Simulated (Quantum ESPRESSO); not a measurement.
# 1T-TaS₂ bilayer: what Al Kα photoemission sees of the valence band

1T-TaS₂ bilayer, a = 3.320 Å in the plane. Computed with PBEsol in Quantum ESPRESSO (a plane-wave cutoff of 544 eV and 12 × 12 × 1 k-points). Each shell's density of states is weighted with its atomic cross section and its angular factor (linearly polarised light, analyser at 0°) and broadened (Gaussian of 0.6 eV, Lorentzian of 0.1 eV growing by 0.08 eV per eV of depth). Atoms further below the surface count less.

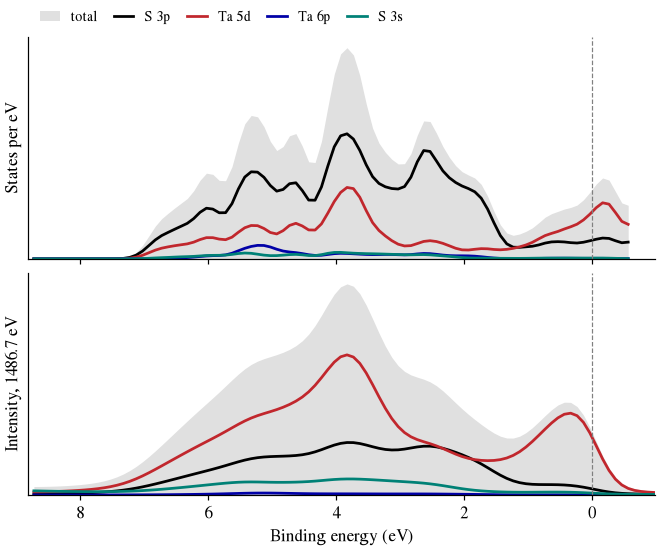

Of the filled states in the plot 28 % are Ta 5d, but they give 64 % of the intensity that these states yield at 1486.7 eV, since their cross section per electron is the larger one. In the plot the spectrum peaks at 0.4 eV (Ta 5d, 86 %) and 3.8 eV (Ta 5d, 66 %). Another strong line lies outside the plot: S 3s at 13.0 eV.

Kohn–Sham levels stand in for ionisation energies here, which is an approximation. The run has no spin–orbit coupling, which matters for Ta. The real material distorts into a charge-density wave below some temperature, which this small cell can't hold.

Wall times in the study that this comes from, which may hold more runs than are used here (PBEsol, TaS2, 6 atoms, k-mesh 12×12×1, cutoff 544.2 eV), all on 8 MPI ranks of AMD EPYC 7B13 (Zen 3), shared host:

| program | run | wall time |
| --- | --- | --- |
| Quantum ESPRESSO's pw.x | SCF | 24 s |
| Quantum ESPRESSO's projwfc.x | projections | 2 s |

Each time is that of one step. Some steps read the files of earlier runs, which need not all be listed here.

[This study's Quantum ESPRESSO runs used version 7.5.]
